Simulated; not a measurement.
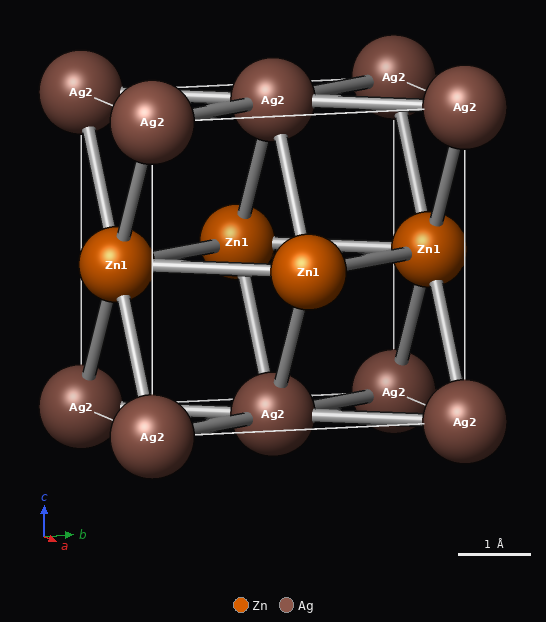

**Figure 1.** The structure (ball-and-stick view of the cell 2 times as large as that of the calculation, set on its symmetry axes, seen slightly off an axis; atoms are numbered from 1 in the order of the input).

Single-point calculation of ZnAg

The run: single-point calculation of ZnAg (2 atoms in the cell). Method and program: DFT LDA, scalar-relativistic, plane waves, PAW, no spin polarisation.

The structure derives from a Materials Project entry. Figures and captions count atoms from 1; the log counts them from 0 in places.

Input file:
```yaml
crystal:
  lattice:
    - [1.55083222, -2.29968166, 0.0]
    - [1.55083222, 2.29968166, 0.0]
    - [0.0, 0.0, 4.42916164]
  atoms:
    - { symbol: Zn, position: [0.5, 0.5, 0.5] }
    - { symbol: Ag, position: [0.0, 0.0, 0.0] }
basis:
  ecutwfc: 420
  fft_grid_basis: typed
kpoints:
  mp_grid: { grid: [14, 14, 8] }
hamiltonian:
  xc: lda
  pseudopotentials: { kind: paw }
scf:
  occupations: { method: gaussian, width: 0.05 }
output:
  forces: true
  stress: true
  eigenvalues: true
  bader: true
  write_density: true
  volumetric_format: npy
```

Run as:
```bash
dft run input.yaml --threads 1 --pin off --max-ram 2560MiB --backend cpu --events-out ev --progress --plain --runs-dir out
```

Output:
```
Engine: dft, aarch64-unknown-linux-gnu
Pseudopotentials: kind: paw
Pseudopotential: Zn, paw, valence charge 12, recommended cutoff 420 eV (normal), Zn.paw
Pseudopotential: Ag, paw, valence charge 19, recommended cutoff 420 eV (normal), Ag.paw
Functional definition: SPW92
  exchange = slater_x
  correlation = pw_c
Crystal: 2 atoms, lattice volume = 31.593 Å³
Basis set: ecut = 420 eV, 617 PW (Γ)
Bands: 20, of which v1, the nominal top of the filled ones, is band 16 counted from 1 (15 counted from 0)
Symmetry: 8 space group operations
Space group: Cmmm (ITA 65), of the structure as read, at distance tolerance 3.2e-5 Å
k-points: 285 of 1568
Non-local potential: Zn, projectors of the file, l = 0: 2, l = 1: 2, l = 2: 3, l = 3: 1
Non-local potential: Ag, projectors of the file, l = 0: 3, l = 1: 2, l = 2: 2, l = 3: 1
PAW form: soft (Blöchl's): semilocal exchange-correlation on the pseudo side does not see the compensation charge
PAW frozen core: Zn, regenerated for the run's functional, and the local potential with it (the file was generated under x = pbe(κ = 0.804, μ = 0.2195149727645171), c = pbe(β = 0.06672455060314922))
PAW frozen core: Ag, regenerated for the run's functional, and the local potential with it (the file was generated under x = pbe(κ = 0.804, μ = 0.2195149727645171), c = pbe(β = 0.06672455060314922))
PAW one-centre angular grid: Zn, 590 points (default); XC on 64 Gauss nodes
PAW one-centre angular grid: Ag, 590 points (default); XC on 64 Gauss nodes
Initial density: superposition of atomic densities (neutral atoms: chi_scale 0, normalization atom), corrected by the library's trained network
Initial wavefunctions: pseudopotential atomic-orbital guess
Functional: x = slater, c = lda
SCF iter   1: F=—  HF=-10704.414134 eV  |F-HF|=—  |Δ(HF+E_count)|=         —  Δρ=1.05e-2  dr2=2.76e-2  ethr=1.77e-3  ⟨swp⟩=5.6  Hψ=24177  notcnv=0
preconditioner: auto → none  [insulator: Δε(μ)=0.051 eV  Ē_g=12.653 eV  σ=0.050 eV  W_gap=0.52  n_scr=6 (ndim 8)  ℏωp=31.7 eV  f_vac=0.000  D(μ)=0.37/eV (n_scr^D=2)  ε∞_Penn≈7.3]
SCF iter   2: F=—  HF=-10704.411259 eV  |F-HF|=—  |Δ(HF+E_count)|=   2.88e-3  Δρ=6.76e-3  dr2=1.45e-2  ethr=8.91e-5  ⟨swp⟩=2.8  Hψ=13372  notcnv=0  defer=127
SCF iter   3: F=—  HF=-10704.407587 eV  |F-HF|=—  |Δ(HF+E_count)|=   3.67e-3  Δρ=2.05e-3  dr2=4.06e-4  ethr=4.69e-5  ⟨swp⟩=2.0  Hψ=8411  notcnv=0  defer=127
SCF iter   4: F=—  HF=-10704.407622 eV  |F-HF|=—  |Δ(HF+E_count)|=   3.53e-5  Δρ=1.20e-3  dr2=1.98e-4  ethr=1.31e-6  ⟨swp⟩=2.0  Hψ=8469  notcnv=0  defer=127
SCF iter   5: F=—  HF=-10704.407570 eV  |F-HF|=—  |Δ(HF+E_count)|=   5.22e-5  Δρ=6.75e-5  dr2=7.52e-7  ethr=6.39e-7  ⟨swp⟩=2.0  Hψ=7764  notcnv=0  defer=127
SCF iter   6: F=—  HF=-10704.407553 eV  |F-HF|=—  |Δ(HF+E_count)|=   1.70e-5  Δρ=2.55e-5  dr2=8.83e-8  ethr=3.23e-10  ⟨swp⟩=6.3  Hψ=25450  notcnv=0
SCF iter   7: F=-10704.407553 eV  HF=-10704.407553 eV  |F-HF|=2.69e-10  |Δ(HF+E_count)|=   2.66e-8  Δρ=2.38e-6  dr2=6.23e-10  ethr=2.85e-10  ⟨swp⟩=2.3  Hψ=20531  notcnv=0
SCF 1 converged in 7 iterations: F = -10704.407553 eV  dr2 = 6.23e-10
  greatest PAW one-centre occupation: 1.002 electrons in one spin orbital (limit 2), on the Ag atom at site 1 (counted from 0), in its partial waves of l = 0
SCF converged after 7 iterations
Free energy (F): -10704.407553 eV
Harris-Foulkes:  -10704.407553 eV  (|F-HF|=2.69e-10)
Internal energy: -10704.407066 eV  (E = F + TS)
E sigma→0 (E₀):  -10704.407309 eV
Entropy (-TS):   -0.000487 eV (-0.244 meV/atom)
Fermi energy:    14.498195 eV
--- Per-component energies (eV) ---
  E_band       = -205.438402
  E_kinetic    = 658.807106
  E_local      = -3841.783364  (includes V_loc(G=0)·N_el)
  E_nonlocal   = 700.231759
  E_hartree    = 1686.683759
  E_xc         = -319.792104
  E_vxc        = -288.873469  (∫ρ·V_xc dr)
  E_paw        = -5524.074982  (= ΣΔE_a)
  E_vpaw       = -807.187645  (= ΣTr[D̂ρ^β])
  E_aug_tail   = -0.000134  (compensation charges beyond the density's cutoff)
  E_ewald      = -4066.761055
  E_core_change = 2.281949  (= ΣΔE_core)
  E_smearing   = -0.000487  (= −TS)
  E_closure    = 0.000000  (closes the sum)
  Σ components = -10704.407553   (vs F -10704.407553, Δ=0.00e0)
--- Forces (eV/Å), atoms counted from 1 ---
  atom   1  Zn     0.00000000     0.00000000     0.00000000
  atom   2  Ag    -0.00000000    -0.00000000     0.00000000
  max |Σ_I F_I| component: 3.06e-30 eV/Å
--- Stress (GPa, compression-positive) ---
       -6.757645      -0.000000       0.000000
       -0.000000      -5.858094      -0.000000
        0.000000      -0.000000      -8.091171
  P = ⅓ Tr σ = -6.9023 GPa (-69.023 kbar)
--- Band table (eV; the first three rows and the last of 285) ---
  k-point 0: bands = ["-77.8056", "-41.3846", "-41.2778", "-41.2156", "5.0387", "6.5573", "6.8120", "7.1320", "7.1818", "7.4097", "8.4178", "8.8105", "10.1602", "10.4611", "10.5845", "13.0624", "16.4578", "26.8436", "27.4444", "31.5756"]
  k-point 1: bands = ["-77.8056", "-41.3846", "-41.2778", "-41.2156", "5.1671", "6.5800", "6.8161", "7.1539", "7.1907", "7.4091", "8.3781", "8.8052", "10.1517", "10.4190", "10.5818", "12.1773", "17.5833", "27.0527", "27.5880", "31.4051"]
  k-point 2: bands = ["-77.8056", "-41.3848", "-41.2778", "-41.2156", "5.5315", "6.6513", "6.8261", "7.2089", "7.2143", "7.4077", "8.2469", "8.7923", "10.1269", "10.3160", "10.5752", "10.7700", "19.7397", "27.6419", "28.0135", "30.3037"]
  k-point 284: bands = ["-77.7850", "-41.3966", "-41.3602", "-41.3466", "6.6246", "6.8349", "7.1248", "7.2962", "7.6385", "7.9438", "8.3430", "9.5390", "10.0631", "11.4498", "14.6966", "15.5672", "16.1349", "18.1021", "22.5613", "24.3689"]
--- Bader charges: 2 sites ---
  site symbol  charge [e]  shift [e]
     0     Zn      0.1884     0.0011
     1     Ag     -0.1884     0.0011
  estimated error of the sums over rays = 2.4e-4 e
```

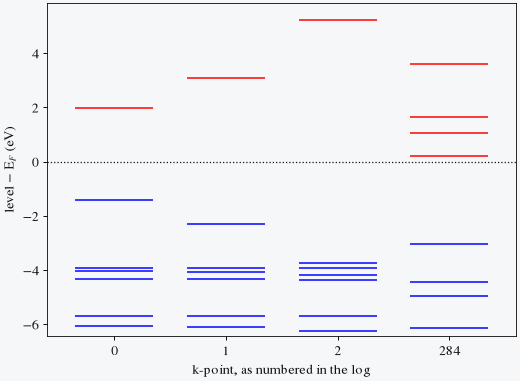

**Figure 2.** Kohn–Sham levels near the Fermi level (dotted) at the few k-points that the log prints; levels within 0.02 eV of each other stand side by side. The system is metallic on the full mesh.

Results in brief:

- outcome: converged
- space group (tolerance 0.01 Å): Cmmm (65)
- electrons treated: 31
- free energy: −10704.4076 eV
- Fermi energy: 14.498 eV
- gap on the k-point mesh: none (metallic)
- pressure: −6.90 GPa
- largest force (length of the vector): under 0.001 eV/Å
- hardware: 1 thread of Arm Neoverse N1, 98 GiB of memory available, shared host
- wall time: 36 s
- peak memory: 0.41 GiB

Remarks:

The cell is under a tension of 6.9 GPa at this level, so it is not at its equilibrium volume.
